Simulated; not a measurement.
TaN: single-point calculation

- system: TaN (2 atoms in the cell)
- method: DFT PBEsol, scalar-relativistic, plane waves, PAW, no spin polarisation

The structure derives from an entry of the Crystallography Open Database. It belongs to a series of runs on one base structure; here: bulk in the cell of the (1 0 0) plane.

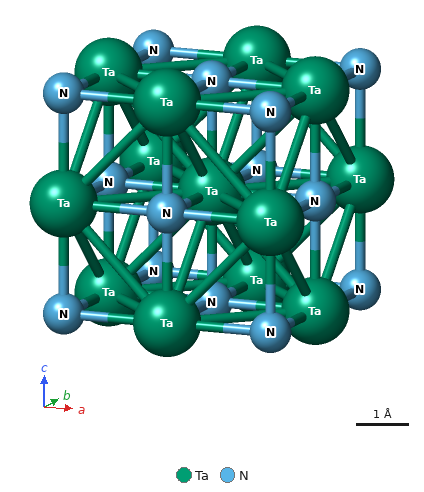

The input geometry (ball-and-stick view of the cell 4 times as large as that of the calculation, set on its symmetry axes, seen slightly off an axis). An atom can appear more than once, as a periodic image.

The input
```yaml
crystal:
  lattice:
    - [3.0940796525, 0.0, 0.0]
    - [0.0, 3.0940796525, 0.0]
    - [1.5470398263, 1.5470398263, 2.1878447038]
  atoms:
    - { symbol: Ta, position: [0.5, 0.5, 0.0] }
    - { symbol: "N", position: [0.0, 0.0, 0.0] }
basis:
  ecutwfc: 420
kpoints:
  mp_grid: { grid: [11, 11, 16] }
hamiltonian:
  xc: pbesol
scf:
  occupations: { method: gaussian, width: 0.1 }
output:
  forces: true
  stress: true
  eigenvalues: true
```

Machine: 2 threads of Intel Xeon (Granite Rapids), 192 GiB of memory available, shared host.

Launched with:
```bash
dft run input.yaml --threads 2 --pin off --max-ram 5120MiB --backend cpu --events-out ev --progress --plain --runs-dir out
```

What the program printed
```
Warning: crystal.symmetry: narrowed to the stabiliser of the k-point mesh — unitary ops 48 → 4; excluded 44 operations that carry a point of the 11×11×16 mesh (shift [0, 0, 0]) off the mesh (the run samples exactly the mesh kpoints.mp_grid names, as under crystal.symmetry.detect: false, and its converged state has the mesh's symmetry, not the crystal's; ε∞, the Born charges and the force constants of a linear response (`dielectric:` by the response, `phonons.method: dfpt`) are averaged over those of the crystal's operations that the state keeps within a tolerance, where `mesh_tensors`, `unaveraged_element` or `gamma_mean_max_change_ev_ang2` stands beside them; a row that `dielectric.field_direction` solves alone is averaged likewise, with nothing beside; a Γ-centred mesh of equal divisions is mapped onto itself by every operation and keeps the whole group, as does a half-shifted one under kpoints.further_shifts: images)
Engine: dft, x86_64-unknown-linux-gnu
Pseudopotentials: kind: paw
Pseudopotential: Ta, paw, valence charge 13, recommended cutoff 420 eV (normal), Ta.paw
Pseudopotential: N, paw, valence charge 5, recommended cutoff 420 eV (normal), N.paw
Functional definition: PBEsol
  exchange = pbesol_x
  correlation = pbesol_c
Crystal: 2 atoms, lattice volume = 20.945 Å³
Basis set: ecut = 420 eV, 411 PW (Γ), exchange–correlation on 48×48×48 points (8 copies of the dense FFT grid, shifted against one another)
Bands: 13, of which v1, the nominal top of the filled ones, is band 9 counted from 1 (8 counted from 0)
Symmetry: 4 space group operations
k-points: 534 of 1936
Non-local potential: Ta, projectors of the file, l = 0: 3, l = 1: 2, l = 2: 2, l = 3: 1
Non-local potential: N, projectors of the file, l = 0: 2, l = 1: 2, l = 2: 1
PAW form: soft (Blöchl's): semilocal exchange-correlation on the pseudo side does not see the compensation charge
PAW frozen core: Ta, regenerated for the run's functional, and the local potential with it (the file was generated under x = pbe(κ = 0.804, μ = 0.2195149727645171), c = pbe(β = 0.06672455060314922))
PAW frozen core: N, regenerated for the run's functional, and the local potential with it (the file was generated under x = pbe(κ = 0.804, μ = 0.2195149727645171), c = pbe(β = 0.06672455060314922))
PAW one-centre angular grid: Ta, 590 points (default); XC on 64 Gauss nodes
PAW one-centre angular grid: N, 110 points (default); XC on 64 Gauss nodes
Initial density: superposition of atomic densities (neutral atoms: chi_scale 0, normalization atom), corrected by the library's trained network
Initial wavefunctions: pseudopotential atomic-orbital guess
Functional: x = pbesol(κ = 0.804, μ = 0.12345679012345678), c = pbesol(β = 0.046)
SCF iter   1: F=—  HF=-10187.071242 eV  |F-HF|=—  |Δ(HF+E_count)|=         —  Δρ=1.43e-2  dr2=4.40e-2  ethr=1.77e-3  ⟨swp⟩=5.7  Hψ=82590  notcnv=0  defer=282
automatic band count: the SCF goes on with 17 bands, as 13 were too few: the levels above may hold too much charge
preconditioner: auto → none  [metal: Δε(μ)=0.021 eV  Ē_g=15.647 eV  σ=0.100 eV  W_gap=0.12  n_scr=8 (ndim 8)  ℏωp=25.7 eV  f_vac=0.000  D(μ)=0.77/eV (n_scr^D=8)  sad-step TF]
SCF iter   2: F=—  HF=-10187.065073 eV  |F-HF|=—  |Δ(HF+E_count)|=   6.17e-3  Δρ=9.34e-3  dr2=2.05e-2  ethr=2.44e-4  ⟨swp⟩=1.0  Hψ=13350  notcnv=0  defer=286
SCF iter   3: F=—  HF=-10187.060094 eV  |F-HF|=—  |Δ(HF+E_count)|=   4.98e-3  Δρ=8.99e-4  dr2=1.23e-4  ethr=1.14e-4  ⟨swp⟩=2.0  Hψ=9509  notcnv=0  defer=289
SCF iter   4: F=—  HF=-10187.060027 eV  |F-HF|=—  |Δ(HF+E_count)|=   6.70e-5  Δρ=1.15e-4  dr2=3.42e-6  ethr=6.81e-7  ⟨swp⟩=2.4  Hψ=12481  notcnv=0  defer=289
SCF iter   5: F=—  HF=-10187.060025 eV  |F-HF|=—  |Δ(HF+E_count)|=   1.93e-6  Δρ=1.45e-5  dr2=1.68e-8  ethr=1.90e-8  ⟨swp⟩=2.7  Hψ=11879  notcnv=0  defer=289
SCF iter   6: F=-10187.060025 eV  HF=-10187.060025 eV  |F-HF|=2.64e-10  |Δ(HF+E_count)|=   3.51e-9  Δρ=1.88e-6  dr2=1.22e-10  ethr=9.35e-11  ⟨swp⟩=5.9  Hψ=39050  notcnv=0
SCF 1 converged in 6 iterations: F = -10187.060025 eV  dr2 = 1.22e-10
  greatest PAW one-centre occupation: 1.000 electrons in one spin orbital (limit 2), on the Ta atom at site 0 (counted from 0), in its partial waves of l = 0
```

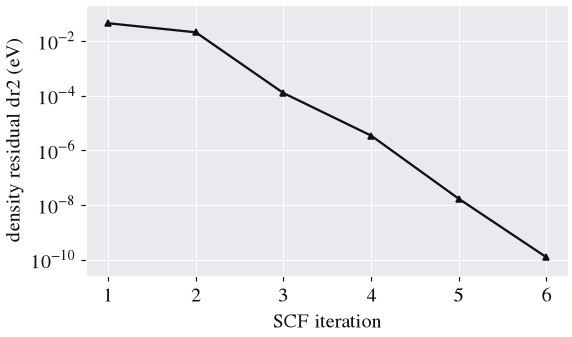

Convergence of the self-consistent field: density residual dr2 against the SCF iteration. The residual falls at every step.

```
SCF converged after 6 iterations
Free energy (F): -10187.060025 eV
Harris-Foulkes:  -10187.060025 eV  (|F-HF|=2.64e-10)
Internal energy: -10187.056330 eV  (E = F + TS)
E sigma→0 (E₀):  -10187.058177 eV
Entropy (-TS):   -0.003695 eV (-1.847 meV/atom)
Fermi energy:    21.882591 eV
--- Per-component energies (eV) ---
  E_band       = -40.883124
  E_kinetic    = 501.621106
  E_local      = -574.524674  (includes V_loc(G=0)·N_el)
  E_nonlocal   = 62.960214
  E_hartree    = 193.304479
  E_xc         = -278.425452
  E_vxc        = -282.380504  (∫ρ·V_xc dr)
  E_paw        = -8395.600188  (= ΣΔE_a)
  E_vpaw       = -135.168454  (= ΣTr[D̂ρ^β])
  E_aug_tail   = 0.000239  (compensation charges beyond the density's cutoff)
  E_ewald      = -1696.633800
  E_core_change = 0.241745  (= ΣΔE_core)
  E_smearing   = -0.003695  (= −TS)
  E_closure    = 0.000000  (closes the sum)
  Σ components = -10187.060025   (vs F -10187.060025, Δ=0.00e0)
--- Forces (eV/Å), atoms counted from 1 ---
  atom   1  Ta     0.00000000     0.00000000     0.00000000
  atom   2  N      0.00000000     0.00000000     0.00000000
  max |Σ_I F_I| component: 6.71e-30 eV/Å
--- Stress (GPa, compression-positive) ---
       -0.117097       0.106279      -0.227898
        0.106279      -0.117097      -0.227898
       -0.227898      -0.227898       0.168431
  P = ⅓ Tr σ = -0.0219 GPa (-0.219 kbar)
--- Band table (eV; the first three rows and the last of 534) ---
  k-point 0: bands = ["-47.4951", "-13.7412", "-13.7394", "-13.7384", "2.9765", "18.0474", "18.0485", "18.0495", "19.7224", "19.7236", "19.7247", "21.9306", "21.9319", "23.5404", "31.0242", "46.2805", "46.2815"]
  k-point 1: bands = ["-47.4920", "-13.7755", "-13.7525", "-13.7501", "3.1053", "17.1295", "17.7710", "17.7723", "19.5242", "20.2050", "20.2071", "21.9985", "22.6377", "24.0513", "31.4208", "44.6248", "44.6262"]
  k-point 2: bands = ["-47.4832", "-13.8741", "-13.7858", "-13.7833", "3.4531", "15.6085", "17.3540", "17.3553", "19.0096", "21.2124", "21.2144", "22.1935", "23.2611", "25.8200", "32.5194", "42.3881", "42.3895"]
  k-point 533: bands = ["-47.4135", "-14.5081", "-14.0530", "-14.0440", "4.2811", "15.2003", "16.0458", "16.9389", "17.6025", "24.2934", "25.3784", "25.5505", "26.6989", "28.8841", "30.9728", "37.8651", "38.1395"]
```

Results in brief

| quantity | value |
| --- | --- |
| outcome | converged |
| space group (tolerance 0.01 Å) | Fm-3m (225) |
| electrons treated | 18 |
| free energy | −10187.0600 eV |
| Fermi energy | 21.883 eV |
| gap on the k-point mesh | none (metallic) |
| pressure | −0.02 GPa |
| largest force (length of the vector) | under 0.001 eV/Å |
| wall time | 3.1 s (CPU time 5.9 s) |
| peak memory | 0.49 GiB |

Notes

Warnings of the run: the k-point mesh lowers the symmetry that the run can use. Spin–orbit coupling is left out, which matters for Ta.
